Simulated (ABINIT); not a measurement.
KMgH3 (Pm-3m), treated twice.

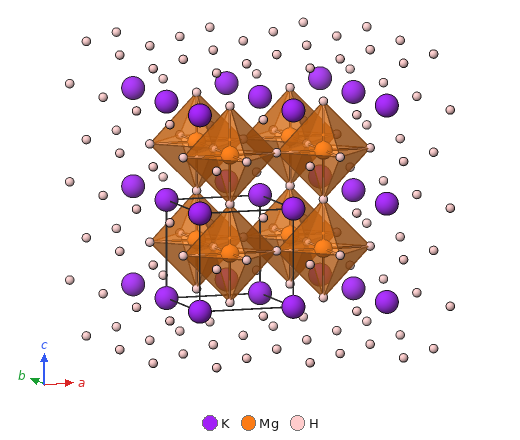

The structure (potassium purple, magnesium orange, hydrogen pink). 2×2×2 cells are drawn. Some periodic images of atoms are drawn too.

```xyz
5
Lattice="4.0250 0.0000 0.0000 0.0000 4.0250 0.0000 0.0000 0.0000 4.0250" Properties=species:S:1:pos:R:3 pbc="T T T"
K     0.0000    0.0000    0.0000
Mg    2.0125    2.0125    2.0125
H     0.0000    2.0125    2.0125
H     2.0125    0.0000    2.0125
H     2.0125    2.0125    0.0000
```

The cell and positions come from the Crystallography Open Database and are kept as given unless a step says otherwise.

The first (ABINIT, G0W0 on LDA, norm-conserving files, 2×2×2 mesh, 54 bands, screening to 106.1 eV, Godby-Needs plasmon pole) moved the gap on the mesh from 2.05 eV to 4.17 eV.

What gap does the second give (ABINIT, evGW0 on LDA, norm-conserving files, 2×2×2 mesh, 54 bands, screening to 106.1 eV, Godby-Needs plasmon pole, carried to self-consistency)?

4.50 eV, that is +0.33 eV from the first. Updating the levels in G widens the gap a little.

The 2×2×2 mesh is coarse for this cell, which bears on the long-range parts of exchange and screening.

This is the ideal cubic cell; many perovskites, halides above all, are cubic only on average, and local tilts or off-centring can widen the gap.

Measured cost of this study's runs, whether or not they are used above (ABINIT, LDA, KMgH3, 5 atoms, cutoff 38 Ha), all on 4 MPI ranks of Arm Neoverse V1, shared host:

| run | k-mesh | bands | screening cutoff | frequencies | runs | wall time |
| --- | --- | --- | --- | --- | --- | --- |
| SCF | 6×6×6 | – | – | – | 1 | 18 s |
| states at fixed density | 2×2×2 | 58 | – | – | 1 | 9 s |
| screening | 2×2×2 | 54 | 3.9 Ha | plasmon pole | 1 | 4.5 s |
| G0W0 self-energy | 2×2×2 | 54 | 3.9 Ha | plasmon pole | 1 | 5 s |
| evGW0 self-energy, one cycle | 2×2×2 | 54 | 3.9 Ha | plasmon pole | 4 | 9.1 s each |

Each time is that of one step. Some steps read the files of earlier runs, which need not all be listed here.

[Paths, hosts, dates, memory and timing lines, banners, echoed tables and standing remarks are left out of the program output.]

[Logs are printed without paths, hosts, clocks, repeated set-up lines and the standing remarks that a program may print on its own settings, such as how far it seeks lower states.]

[Runs of the session that timed out or met a known fault of the program may be left out.]

[Hosts, paths, dates, database ids (printed as entryN), source tags and the programs' standing remarks are cut or masked in the printed files.]

[G0W0 gaps are taken among the corrected bands and points alone; a level outside them can change the order at an edge.]

[Where the unnamed code stands beside ABINIT at settings called matched, ABINIT's density can come from a denser mesh and the files from another edition; pairs whose starting gaps differed by over 0.03 eV were left out, so agreement reads better than it is.]
